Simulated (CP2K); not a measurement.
# C4H4 (1-buten-3-yne): PBE/TZV2P-MOLOPT-PBE-GTH (core potential)

What is the energy change on altering one bond length of C4H4 (1-buten-3-yne) at PBE/TZV2P-MOLOPT-PBE-GTH (core potential)? 

Program for the calculation: CP2K 2026.2.

1 further run of the same task is left out (set aside as unsound or not needed).

**What was measured.**

NIST CCCBDB quotes, for the gas: dipole moment 0.22 D.

The runs below are set against these values where they give the same quantity.

### 1 The molecule

C4H4 has 8 atoms, charge 0, and is taken as a singlet. As SMILES, `C#CC=C`. Geometry: relaxed at PBE0-D4/def2-TZVP.

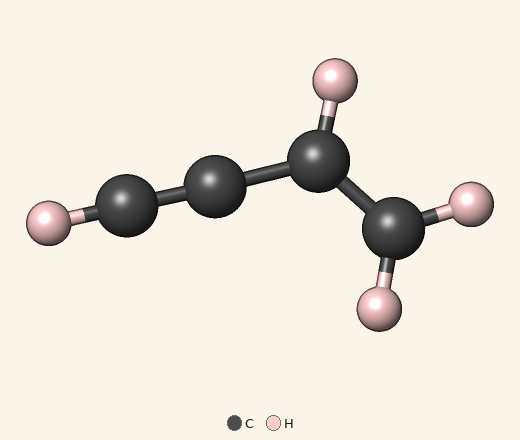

Viewed from a chosen angle; carbon dark grey, hydrogen pink.

### 2 A single-point energy at PBE/TZV2P-MOLOPT-PBE-GTH (core potential)

Input file calc.inp:

```
&force_eval
   method QUICKSTEP
   &dft
      basis_set_file_name BASIS_MOLOPT_UZH
      potential_file_name POTENTIAL_UZH
      &qs
         method GPW
         eps_default 1.0E-10
      &end qs
      &mgrid
         cutoff 400
         rel_cutoff 50
         ngrids 4
      &end mgrid
      &poisson
         periodic NONE
         poisson_solver MULTIPOLE
      &end poisson
      &scf
         scf_guess ATOMIC
         eps_scf 1.0E-06
         max_scf 80
         added_mos 3
         &diagonalization
            algorithm STANDARD
         &end diagonalization
         &mixing
            method BROYDEN_MIXING
            alpha 0.4
            nbuffer 8
         &end mixing
      &end scf
      &xc
         &xc_functional PBE
         &end xc_functional
      &end xc
      &print
         &moments
            periodic F
            reference COM
            max_moment 1
         &end moments
         &mo ON
            energies T
            occupation_numbers T
            ndigits 6
            &each
               qs_scf 0
            &end each
            add_last NUMERIC
         &end mo
         &hirshfeld OFF
         &end hirshfeld
      &end print
   &end dft
   &subsys
      &cell
         abc 10.1 11.2 9.4
         periodic NONE
      &end cell
      &coord
         C     -1.091410     1.580200    -0.894340
         C     -0.344360     0.836000    -0.315100
         C      0.557310    -0.009980     0.378930
         C      0.447630    -1.336260     0.433930
         H     -1.757270     2.231190    -1.409380
         H      1.379720     0.485740     0.888310
         H      1.169620    -1.929270     0.981270
         H     -0.361240    -1.857610    -0.063610
      &end coord
      &topology
         &center_coordinates
         &end center_coordinates
      &end topology
      &kind C
         basis_set TZV2P-MOLOPT-PBE-GTH-q4
         potential GTH-PBE-q4
      &end kind
      &kind H
         basis_set TZV2P-MOLOPT-PBE-GTH-q1
         potential GTH-PBE-q1
      &end kind
   &end subsys
&end force_eval

&global
   project_name calc
   run_type ENERGY
   print_level MEDIUM
&end global
```

The run is started by

```console
$ OMP_NUM_THREADS=1 cp2k.psmp -i calc.inp > calc.out 2>&1
```

Standard output:

```text
CP2K| version string:                                       CP2K version 2026.2
[...]
 GLOBAL| Method name                                                        CP2K
[...]
 GLOBAL| Run type                                                         ENERGY
[...]
 DFT| Spin restricted Kohn-Sham (RKS) calculation                            RKS
 DFT| Multiplicity                                                             1
[...]
 DFT| Charge                                                                   0
[...]
 FUNCTIONAL| PBE:
 QS| Method:                                                                 GPW
[...]
 QS| Density cutoff [a.u.]:                                                200.0
[...]
 QS| Relative density cutoff [a.u.]:                                        25.0
[...]
                             - Atoms:                                          8
[...]
                             - Spherical basis functions:                    172
[...]
 Number of electrons:                                                         20
[...]
     1 NoMix/Diag. 0.40E+00    1.1     0.69068031       -24.4095480074 -2.44E+01
[...]
    21 Broy./Diag. 0.40E+00    1.4     0.00000049       -25.0270067796 -2.55E-06
  *** SCF run converged in    21 steps ***
[...]
  Overlap energy of the core charge distribution:               0.00001724809886
  Self energy of the core charge distribution:                -58.95207944829344
  Core Hamiltonian energy:                                     18.54023473359142
  Hartree energy:                                              23.66682361467587
  Exchange-correlation energy:                                 -8.28200292766964
  Total energy:                                               -25.02700677959693
[...]
                     Mulliken Population Analysis
 #  Atom  Element  Kind  Atomic population                           Net charge
       1     C        1          4.161492                             -0.161492
       2     C        1          3.951828                              0.048172
       3     C        1          3.857391                              0.142609
       4     C        1          3.973370                              0.026630
       5     H        2          0.953150                              0.046850
       6     H        2          1.059984                             -0.059984
       7     H        2          1.030073                             -0.030073
       8     H        2          1.012712                             -0.012712
 # Total charge                             20.000000                  0.000000
[...]
  Dipole moment [Debye]
    X=  0.2053057E+00 Y= -0.3170576E+00 Z=  0.1705343E+00  Total=      0.4144368
 ENERGY| Total FORCE_EVAL ( QS ) energy [hartree]            -25.027006779596931
[...]
```

Wall time 30 s (1 thread of Arm Neoverse V2, shared host); peak memory 1.5 GiB.

### 3 The distorted shape at the same level

Input file calc.inp:

```
&force_eval
    method QUICKSTEP
    &dft
        basis_set_file_name BASIS_MOLOPT_UZH
        potential_file_name POTENTIAL_UZH
        charge 0
        multiplicity 1
        &qs
            method GPW
            eps_default 1.0E-10
        &end qs
        &mgrid
            cutoff 400
            rel_cutoff 50
            ngrids 4
        &end mgrid
        &poisson
            periodic NONE
            poisson_solver MULTIPOLE
        &end poisson
        &scf
            scf_guess ATOMIC
            eps_scf 1.0E-06
            max_scf 150
            added_mos 3
            &diagonalization
                algorithm STANDARD
            &end diagonalization
            &mixing
                method BROYDEN_MIXING
                alpha 0.4
                nbuffer 8
            &end mixing
        &end scf
        &xc
            &xc_functional PBE
            &end xc_functional
        &end xc
        &print
            &moments
                periodic F
                reference COM
                max_moment 1
            &end moments
            &mo ON
                energies T
                occupation_numbers T
                ndigits 6
                &each
                    qs_scf 0
                &end each
                add_last NUMERIC
            &end mo
            &hirshfeld OFF
            &end hirshfeld
        &end print
    &end dft
    &subsys
        &cell
            abc [angstrom] 10.2 11.3 9.5
            periodic NONE
        &end cell
        &coord
            C     -0.991517     1.482537    -0.817073
            C     -0.244467     0.738337    -0.237833
            C      0.657203    -0.107643     0.456197
            C      0.547523    -1.433923     0.511197
            H     -1.757270     2.231190    -1.409380
            H      1.479613     0.388077     0.965577
            H      1.269513    -2.026933     1.058537
            H     -0.261347    -1.955273     0.013657
        &end coord
        &topology
            &center_coordinates
            &end center_coordinates
        &end topology
        &kind C
            basis_set TZV2P-MOLOPT-PBE-GTH-q4
            potential GTH-PBE-q4
        &end kind
        &kind H
            basis_set TZV2P-MOLOPT-PBE-GTH-q1
            potential GTH-PBE-q1
        &end kind
    &end subsys
&end force_eval

&global
    project calc
    run_type ENERGY
    print_level MEDIUM
&end global
```

The run is started by

```console
$ OMP_NUM_THREADS=1 cp2k.psmp calc.inp > calc.out
```

Standard output (excerpt; [...] marks lines left out):

```text
CP2K| version string:                                       CP2K version 2026.2
[...]
 GLOBAL| Method name                                                        CP2K
[...]
 GLOBAL| Run type                                                         ENERGY
[...]
 DFT| Spin restricted Kohn-Sham (RKS) calculation                            RKS
 DFT| Multiplicity                                                             1
[...]
 DFT| Charge                                                                   0
[...]
 FUNCTIONAL| PBE:
 QS| Method:                                                                 GPW
[...]
 QS| Density cutoff [a.u.]:                                                200.0
[...]
 QS| Relative density cutoff [a.u.]:                                        25.0
[...]
                             - Atoms:                                          8
[...]
                             - Spherical basis functions:                    172
[...]
 Number of electrons:                                                         20
[...]
     1 NoMix/Diag. 0.40E+00    1.1     0.69196764       -24.4017495491 -2.44E+01
[...]
    23 Broy./Diag. 0.40E+00    1.4     0.00000074       -25.0141774746  6.32E-07
  *** SCF run converged in    23 steps ***
[...]
  Overlap energy of the core charge distribution:               0.00001661520626
  Self energy of the core charge distribution:                -58.95207944829344
  Core Hamiltonian energy:                                     18.39986795506067
  Hartree energy:                                              23.77076400040385
  Exchange-correlation energy:                                 -8.23274659702731
  Total energy:                                               -25.01417747464997
[...]
                     Mulliken Population Analysis
 #  Atom  Element  Kind  Atomic population                           Net charge
       1     C        1          4.147054                             -0.147054
       2     C        1          3.982559                              0.017441
       3     C        1          3.858157                              0.141843
       4     C        1          3.974455                              0.025545
[...]
  Dipole moment [Debye]
    X=  0.1054836E+00 Y= -0.2125794E+00 Z=  0.9245211E-01  Total=      0.2546845
 ENERGY| Total FORCE_EVAL ( QS ) energy [hartree]            -25.014177474649969
[...]
```

Run time: 32 s. Hardware: 1 thread of Arm Neoverse V2, shared host; peak memory 1.5 GiB.

### 4 Outcome

Level: PBE/TZV2P-MOLOPT-PBE-GTH (core potential).

| quantity | value |
| --- | --- |
| first shape: total energy | -25.02701 Eh |
| first shape: dipole moment | 0.41 D |
| first shape: HOMO energy | -6.13 eV |
| first shape: LUMO energy | -1.88 eV |
| first shape: HOMO–LUMO gap | 4.25 eV |
| distorted shape: total energy | -25.01418 Eh |
| distorted shape: dipole moment | 0.25 D |
| distorted shape: HOMO energy | -6.11 eV |
| distorted shape: LUMO energy | -1.85 eV |
| distorted shape: HOMO–LUMO gap | 4.25 eV |
| energy change with the C1–H5 bond stretched from 1.064 to 1.224 Å | 0.349 eV |

What this shows: With the C1–H5 bond stretched from 1.064 to 1.224 Å the energy rises by 0.35 eV (8.1 kcal/mol). The first shape isn't relaxed at this level, so the change isn't measured from a minimum. The measured dipole moment is 0.22 D (NIST CCCBDB); the computed value is 0.19 D (88 %) too high.
